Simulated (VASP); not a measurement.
# A VASP study of TiO2 (Rutile) (rev-vdW-DF2): structure first, properties next, part 4 of 6

How well does rev-vdW-DF2 reproduce what experiment finds for TiO2 (Rutile)? The cell is relaxed first, and properties follow on it. The start is a cell from a database of measured crystal structures.

VASP 6.6.1, plane waves and PAW; the level of theory is named at each step.

So far, gap on the k-mesh (eV): step 2 (relaxing cell and atoms (rev-vdW-DF2)) 1.80; step 6 (total and projected DOS (rev-vdW-DF2)) 1.80. The relaxed cell has a = 4.614, c = 2.962 Å (conventional setting).

## (7) Vibrations at Γ (rev-vdW-DF2)

Level of this step: rev-vdW-DF2; plane waves and PAW (Ti_sv, O) (VASP).

Zone-centre modes test whether the atoms sit at a minimum within this cell. IBRION = 6 takes the force constants from differences of forces between displaced cells, so the forces must be tight.

INCAR reads:

```
SYSTEM = TiO2
PREC = Accurate
ENCUT = 520
EDIFF = 1E-08
NELM = 100
ISMEAR = 0
SIGMA = 0.05
LREAL = .FALSE.
ALGO = Normal
GGA = MK
AGGAC = 0
LUSE_VDW = .TRUE.
PARAM1 = 0.1234
PARAM2 = 0.711357
ZAB_VDW = -1.8867
LASPH = .TRUE.
NBANDS = 30
LORBIT = 11
LWAVE = .FALSE.
LCHARG = .FALSE.
KPAR = 4
IBRION = 6
NFREE = 2
POTIM = 0.015
ISIF = 2
NSW = 1
```

POSCAR reads:

```
TiO2
1.0
    4.6139317560      0.0000000000      0.0000000000
    0.0000000000      4.6139317560      0.0000000000
    0.0000000000      0.0000000000      2.9622701788
Ti O
2 4
Direct
    0.0000000000      0.0000000000      0.0000000000
    0.5000000000      0.5000000000      0.5000000000
    0.3043126876      0.3043126876      0.0000000000
    0.1956873124      0.8043126876      0.5000000000
    0.6956873124      0.6956873124      0.0000000000
    0.8043126876      0.1956873124      0.5000000000
```

KPOINTS reads:

```
Automatic mesh
0
Gamma
10 10 15
0 0 0
```

The projector-augmented-wave data sets are Ti_sv and O (PBE family, release 64).

Started as:

```
mpirun -np 4 vasp_std
```

The log of the run:

```text
[... set-up lines as in an earlier step ...]
 entering main loop
       N       E                     dE             d eps       ncg     rms          rms(c)
DAV:   1     0.677157587769E+03    0.67716E+03   -0.24768E+04 10080   0.188E+03
DAV:   2     0.493868410550E+02   -0.62777E+03   -0.59528E+03 10998   0.554E+02
DAV:   3    -0.564220340664E+02   -0.10581E+03   -0.10336E+03 15042   0.206E+02
DAV:   4    -0.611448427513E+02   -0.47228E+01   -0.47170E+01 13744   0.440E+01
DAV:   5    -0.613495397873E+02   -0.20470E+00   -0.20465E+00 13802   0.755E+00    0.312E+01
DAV:   6    -0.443591139192E+02    0.16990E+02   -0.10497E+02 12288   0.971E+01    0.119E+01
DAV:   7    -0.439943282569E+02    0.36479E+00   -0.16451E+01 12022   0.339E+01    0.821E+00
DAV:   8    -0.437554471317E+02    0.23888E+00   -0.29211E+00 11844   0.167E+01    0.337E+00
DAV:   9    -0.437038753246E+02    0.51572E-01   -0.56053E-01 14668   0.636E+00    0.113E+00
DAV:  10    -0.437098606389E+02   -0.59853E-02   -0.62787E-02 11850   0.215E+00    0.375E-01
DAV:  11    -0.437075994618E+02    0.22612E-02   -0.14311E-02 13700   0.781E-01    0.785E-02
DAV:  12    -0.437075892814E+02    0.10180E-04   -0.13959E-03 11728   0.371E-01    0.639E-02
DAV:  13    -0.437075502376E+02    0.39044E-04   -0.29119E-04 12066   0.171E-01    0.126E-02
DAV:  14    -0.437075502583E+02   -0.20667E-07   -0.12174E-05 12534   0.314E-02    0.928E-03
DAV:  15    -0.437075492009E+02    0.10574E-05   -0.77571E-06 12692   0.249E-02    0.184E-03
DAV:  16    -0.437075491474E+02    0.53433E-07   -0.67065E-07 12642   0.749E-03    0.326E-04
DAV:  17    -0.437075491809E+02   -0.33504E-07   -0.52424E-08 11156   0.228E-03    0.704E-04
DAV:  18    -0.437075491855E+02   -0.45302E-08   -0.22471E-08  8012   0.173E-03
   1 F= -.43707549E+02 E0= -.43707549E+02  d E =-.632822E-20
 Found     4 degrees of freedom:
 Finite differences POTIM= 0.01500 DOF=   4
 bond charge predicted
       N       E                     dE             d eps       ncg     rms          rms(c)
DAV:   1    -0.436990195906E+02    0.85296E-02   -0.77608E-01 30380   0.156E+01    0.219E-01
DAV:   2    -0.437057011949E+02   -0.66816E-02   -0.77787E-02 24972   0.203E+00    0.106E-01
DAV:   3    -0.437057824845E+02   -0.81290E-04   -0.16363E-03 32418   0.337E-01    0.580E-02
DAV:   4    -0.437057762988E+02    0.61857E-05   -0.15509E-04 29138   0.103E-01    0.209E-02
DAV:   5    -0.437057751291E+02    0.11697E-05   -0.33809E-05 36146   0.635E-02    0.109E-02
DAV:   6    -0.437057753215E+02   -0.19241E-06   -0.71131E-06 30920   0.286E-02    0.438E-03
DAV:   7    -0.437057753769E+02   -0.55350E-07   -0.28645E-06 33826   0.149E-02    0.291E-03
DAV:   8    -0.437057753429E+02    0.33964E-07   -0.45918E-07 32952   0.601E-03    0.920E-04
DAV:   9    -0.437057753538E+02   -0.10875E-07   -0.10950E-07 27028   0.247E-03    0.297E-04
DAV:  10    -0.437057753566E+02   -0.28640E-08   -0.72130E-09 12918   0.116E-03
   2 F= -.43705775E+02 E0= -.43705775E+02  d E =-.343364E-19
[...]
3 F= -.43705775E+02 E0= -.43705775E+02  d E =-.347391E-19
[...]
4 F= -.43707459E+02 E0= -.43707459E+02  d E =-.137426E-19
[...]
5 F= -.43707459E+02 E0= -.43707459E+02  d E =-.136788E-19
[...]
6 F= -.43706214E+02 E0= -.43706214E+02  d E =-.182658E-20
[...]
7 F= -.43706323E+02 E0= -.43706323E+02  d E =-.903487E-19
[...]
8 F= -.43706657E+02 E0= -.43706657E+02  d E =-.147116E-19
 Finite differences progress:
  Degree of freedom:   4/  4
  Displacement:        1/  2
  Total:               7/  8
 bond charge predicted
       N       E                     dE             d eps       ncg     rms          rms(c)
DAV:   1    -0.437036956531E+02    0.29611E-02   -0.35737E+00 24960   0.105E+01    0.259E-01
DAV:   2    -0.437071960411E+02   -0.35004E-02   -0.49220E-02 27484   0.145E+00    0.181E-01
DAV:   3    -0.437066742419E+02    0.52180E-03   -0.32828E-03 32930   0.368E-01    0.718E-02
DAV:   4    -0.437066632162E+02    0.11026E-04   -0.66129E-04 28714   0.199E-01    0.358E-02
DAV:   5    -0.437066588328E+02    0.43834E-05   -0.68679E-05 27736   0.747E-02    0.232E-02
DAV:   6    -0.437066571748E+02    0.16580E-05   -0.64876E-06 30984   0.225E-02    0.904E-03
DAV:   7    -0.437066566746E+02    0.50027E-06   -0.31501E-06 31808   0.156E-02    0.141E-03
DAV:   8    -0.437066567182E+02   -0.43591E-07   -0.50314E-07 29144   0.651E-03    0.109E-03
DAV:   9    -0.437066567250E+02   -0.68585E-08   -0.25593E-08 19330   0.179E-03
   9 F= -.43706657E+02 E0= -.43706657E+02  d E =-.146638E-19
 Finite differences progress:
  Degree of freedom:   4/  4
  Displacement:        2/  2
  Total:               8/  8
```

The job ended after 15 min (4 MPI ranks of AMD EPYC 9R45, shared host; peak memory 4.3 GiB; 53 min of CPU time).

Parts of OUTCAR (step 7):

```text
   k-points           NKPTS =    168   k-points in BZ     NKDIM =    168   number of bands    NBANDS=     30

   NELECT =      48.0000    total number of electrons

 E-fermi :   4.8874

 k-point     1 :       0.0000    0.0000    0.0000
  band No.  band energies     occupation
    ...
     20       2.6274      2.00000
     21       3.8927      2.00000
     22       4.1364      2.00000
     23       4.1364      2.00000
     24       4.5924      2.00000
     25       6.3947      0.00000
     26       6.6778      0.00000
     27       6.9252      0.00000
     28       7.0246      0.00000
     29       7.0246      0.00000
    ...

Total vdW correction in eV:      8.0790706

  Total        0.0547990      0.0547990     -0.0429970      0.0022823     -0.0790109     -0.0790107
  in kB        1.3922473      1.3922473     -1.0924007      0.0579856     -2.0073843     -2.0073787
  external PRESSURE =       0.5640313 kB  Pullay stress =       0.0000000 kB

 POSITION                                       TOTAL-FORCE (eV/Angst)
 -----------------------------------------------------------------------------------
      0.00000      0.00000      0.00000        -0.001000     -0.001000      0.002044
      2.30697      2.30697      1.48114         0.003038      0.003038     -0.005524
      1.40408      1.40408     -0.01500        -0.006368     -0.006368      0.119203
      0.90289      3.71104      1.48114         0.003427     -0.003224     -0.030680
      3.20985      3.20985      0.00000         0.004128      0.004128     -0.054363
      3.71104      0.90289      1.48114        -0.003224      0.003427     -0.030680
 -----------------------------------------------------------------------------------
    total drift:                                0.000014      0.000013     -0.000158

  FREE ENERGIE OF THE ION-ELECTRON SYSTEM (eV)
  ---------------------------------------------------
  free  energy   TOTEN  =       -43.7066567250 eV

  energy  without entropy=      -43.7066567250  energy(sigma->0) =      -43.70665673

Total vdW correction in eV:      8.0790683

 Eigenvectors and eigenvalues of the dynamical matrix
 ----------------------------------------------------

   1 f  =   23.639351 THz   148.530423 2PiTHz  788.523872 cm-1    97.764456 meV
             X         Y         Z           dx          dy          dz
      0.000000  0.000000  0.000000     0.000000   -0.000000    0.000000
      2.306966  2.306966  1.481135     0.000000    0.000000    0.000000
      1.404078  1.404078  0.000000    -0.353553   -0.353553    0.000000
      0.902888  3.711044  1.481135    -0.353553    0.353553    0.000000
      3.209854  3.209854  0.000000     0.353553    0.353553   -0.000000
      3.711044  0.902888  1.481135     0.353553   -0.353553    0.000000

   2 f  =   17.577300 THz   110.441431 2PiTHz  586.315606 cm-1    72.693838 meV
             X         Y         Z           dx          dy          dz
      0.000000  0.000000  0.000000    -0.000000   -0.000000    0.000000
      2.306966  2.306966  1.481135     0.000000    0.000000   -0.000000
      1.404078  1.404078  0.000000    -0.353553   -0.353553   -0.000000
      0.902888  3.711044  1.481135     0.353553   -0.353553   -0.000000
      3.209854  3.209854  0.000000     0.353553    0.353553    0.000000
      3.711044  0.902888  1.481135    -0.353553    0.353553    0.000000

   3 f  =   14.273865 THz    89.685338 2PiTHz  476.124883 cm-1    59.031935 meV
             X         Y         Z           dx          dy          dz
      0.000000  0.000000  0.000000     0.485504   -0.219996   -0.000000
      2.306966  2.306966  1.481135    -0.435937    0.052199   -0.000000
      1.404078  1.404078  0.000000     0.317687   -0.027575   -0.000000
      0.902888  3.711044  1.481135    -0.360583    0.172787    0.000000
      3.209854  3.209854  0.000000     0.317687   -0.027575   -0.000000
      3.711044  0.902888  1.481135    -0.360583    0.172787   -0.000000

[...]
0.902888  3.711044  1.481135     0.353553    0.353553   -0.000000
      3.209854  3.209854  0.000000    -0.353553    0.353553    0.000000
      3.711044  0.902888  1.481135    -0.353553   -0.353553    0.000000

   8 f  =   11.352057 THz    71.327080 2PiTHz  378.663876 cm-1    46.948316 meV
             X         Y         Z           dx          dy          dz
      0.000000  0.000000  0.000000     0.000000   -0.000000    0.036413
      2.306966  2.306966  1.481135    -0.000000    0.000000   -0.036413
      1.404078  1.404078  0.000000    -0.000000    0.000000    0.499337
      0.902888  3.711044  1.481135     0.000000    0.000000   -0.499337
      3.209854  3.209854  0.000000    -0.000000    0.000000    0.499337
      3.711044  0.902888  1.481135     0.000000   -0.000000   -0.499337

   9 f  =   11.057748 THz    69.477880 2PiTHz  368.846773 cm-1    45.731151 meV
             X         Y         Z           dx          dy          dz
      0.000000  0.000000  0.000000    -0.169919   -0.399397    0.000000
      2.306966  2.306966  1.481135     0.290115    0.463478   -0.000000
      1.404078  1.404078  0.000000     0.114217    0.283929    0.000000
      0.902888  3.711044  1.481135    -0.218041   -0.339282   -0.000000
      3.209854  3.209854  0.000000     0.114217    0.283929   -0.000000
      3.711044  0.902888  1.481135    -0.218041   -0.339282    0.000000

  10 f  =   11.057748 THz    69.477880 2PiTHz  368.846773 cm-1    45.731151 meV
             X         Y         Z           dx          dy          dz
      0.000000  0.000000  0.000000     0.463478   -0.290115    0.000000
      2.306966  2.306966  1.481135    -0.399397    0.169919    0.000000
      1.404078  1.404078  0.000000    -0.339282    0.218041   -0.000000
      0.902888  3.711044  1.481135     0.283929   -0.114217    0.000000
      3.209854  3.209854  0.000000    -0.339282    0.218041   -0.000000
      3.711044  0.902888  1.481135     0.283929   -0.114217    0.000000

  11 f  =    4.089742 THz    25.696610 2PiTHz  136.419125 cm-1    16.913808 meV
             X         Y         Z           dx          dy          dz
      0.000000  0.000000  0.000000     0.000000    0.000000    0.000000
      2.306966  2.306966  1.481135     0.000000    0.000000   -0.000000
      1.404078  1.404078  0.000000     0.353553   -0.353553   -0.000000
      0.902888  3.711044  1.481135    -0.353553   -0.353553   -0.000000
      3.209854  3.209854  0.000000    -0.353553    0.353553   -0.000000
      3.711044  0.902888  1.481135     0.353553    0.353553   -0.000000

  12 f  =    3.203583 THz    20.128707 2PiTHz  106.860032 cm-1    13.248949 meV
             X         Y         Z           dx          dy          dz
      0.000000  0.000000  0.000000    -0.464736   -0.279938    0.000000
      2.306966  2.306966  1.481135    -0.375119    0.055681   -0.000000
      1.404078  1.404078  0.000000     0.357651    0.081190   -0.000000
      0.902888  3.711044  1.481135     0.365880    0.112007   -0.000000
      3.209854  3.209854  0.000000     0.357651    0.081190   -0.000000
      3.711044  0.902888  1.481135     0.365880    0.112007   -0.000000

  13 f  =    3.203583 THz    20.128707 2PiTHz  106.860032 cm-1    13.248949 meV
             X         Y         Z           dx          dy          dz
      0.000000  0.000000  0.000000     0.055681    0.375119   -0.000000
      2.306966  2.306966  1.481135    -0.279938    0.464736   -0.000000
      1.404078  1.404078  0.000000     0.112007   -0.365880    0.000000
      0.902888  3.711044  1.481135     0.081190   -0.357651    0.000000
      3.209854  3.209854  0.000000     0.112007   -0.365880    0.000000
      3.711044  0.902888  1.481135     0.081190   -0.357651    0.000000
    [... 42 further lines ...]
      0.902888  3.711044  1.481135     0.000000   -0.000000   -0.321696
      3.209854  3.209854  0.000000     0.000000   -0.000000   -0.321696
      3.711044  0.902888  1.481135     0.000000   -0.000000   -0.321696

 ELASTIC MODULI CONTR FROM IONIC RELAXATION (kBar)
 Direction    XX          YY          ZZ          XY          YZ          ZX
 --------------------------------------------------------------------------------
 XX        -377.5885    183.3400   -121.7967      0.0000      0.0000      0.0000
 YY         183.3400   -377.5885   -121.7967     -0.0000     -0.0000     -0.0000
 ZZ        -121.7967   -121.7967   -152.7366      0.0000      0.0000      0.0000
 XY           0.0000     -0.0000      0.0000     -8.7959     -0.0000     -0.0000
 YZ           0.0000     -0.0000      0.0000     -0.0000   -243.6482     -0.0000
 ZX           0.0000     -0.0000      0.0000     -0.0000     -0.0000   -243.6467
 --------------------------------------------------------------------------------

[... 7 parts as in an earlier step ...]

[... 9 further parts left out ...]
```

CONTCAR:

```
TiO2
   1.00000000000000
     4.6139317560000004    0.0000000000000000    0.0000000000000000
     0.0000000000000000    4.6139317560000004    0.0000000000000000
     0.0000000000000000    0.0000000000000000    2.9622701787999999
  Ti              O
     2     4
Direct
     0.0000000000000000    0.0000000000000000    0.0000000000000000
     0.5000000000000000    0.5000000000000000    0.5000000000000000
     0.3043126876000031    0.3043126876000031   -0.0050636839635190
     0.1956873123999969    0.8043126876000031    0.5000000000000000
     0.6956873123999969    0.6956873123999969    0.0000000000000000
     0.8043126876000031    0.1956873123999969    0.5000000000000000
```

The last energy, forces, stress and levels in OUTCAR belong to the last displaced cell, not to the cell of POSCAR.

Numbers from this step:

| Quantity | Value |
| --- | --- |
| bands | 30 |
| irreducible k-points | 168 |
| pressure of the cell | 0.04474 GPa |
| largest force of the cell | 0.005152 eV/Å |

Transverse limit, no LO-TO splitting. The modes at Γ (shares of kinetic energy by element, %):

| mode | frequency (cm⁻¹) | symmetry | Ti % | O % |
| --- | --- | --- | --- | --- |
| 1 | -1.1 | acoustic | 59 | 41 |
| 2 | -0.2 | acoustic | 60 | 40 |
| 3 | -0.2 | acoustic | 60 | 40 |
| 4 | 80.5 | Bu | 100 | 0 |
| 5 | 82.1 | A2u | 41 | 59 |
| 6 | 106.9 | Eu | 44 | 56 |
| 7 | 106.9 | Eu | 44 | 56 |
| 8 | 136.4 | Bg | 0 | 100 |
| 9 | 368.8 | Eu | 49 | 51 |
| 10 | 368.8 | Eu | 49 | 51 |
| 11 | 378.7 | Bu | 0 | 100 |
| 12 | 417.8 | A2g | 0 | 100 |
| 13 | 443.5 | Eg | 0 | 100 |
| 14 | 443.5 | Eg | 0 | 100 |
| 15 | 476.1 | Eu | 48 | 52 |
| 16 | 476.1 | Eu | 48 | 52 |
| 17 | 586.3 | A1g | 0 | 100 |
| 18 | 788.5 | Bg | 0 | 100 |

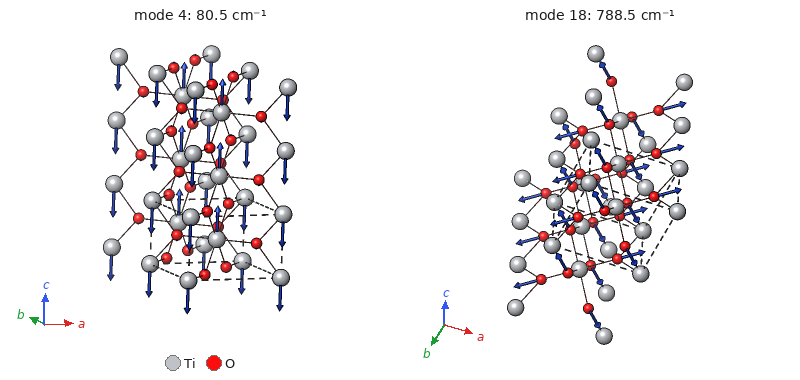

Displacement patterns of modes 4 and 18 at Γ; arrows are exaggerated. 1×2×3 cells are drawn. Some periodic images of atoms are drawn too.

The three acoustic modes lie within 1.1 cm⁻¹ of zero, and all others are real. By the characters of their eigenvectors the optical modes sort into (cm⁻¹) Raman active: Bg 136, Eg 444, A1g 586, Bg 789; infrared active: A2u 82, Eu 107, Eu 369, Eu 476; silent: Bu 80, Bu 379, A2g 418. B labels carry no number here, since it depends on the setting of the axes. With a centre of inversion no mode is active in both.

[end of part 4 of 6]

[Lines on the potential files, build, host, timing and source positions are cut from VASP's logs without a mark.]

[Logs are printed without paths, hosts, clocks, repeated set-up lines and the standing remarks that a program may print on its own settings, such as how far it seeks lower states.]

[Hosts, paths, dates, database ids (printed as entryN), source tags and the programs' standing remarks are cut or masked in the printed files.]

[A measured line is paired with the nearest computed mode of its activity, which favours agreement.]

[In band tables of VASP the shares of atoms and orbitals are scaled to a sum of 1 inside the atoms' spheres.]
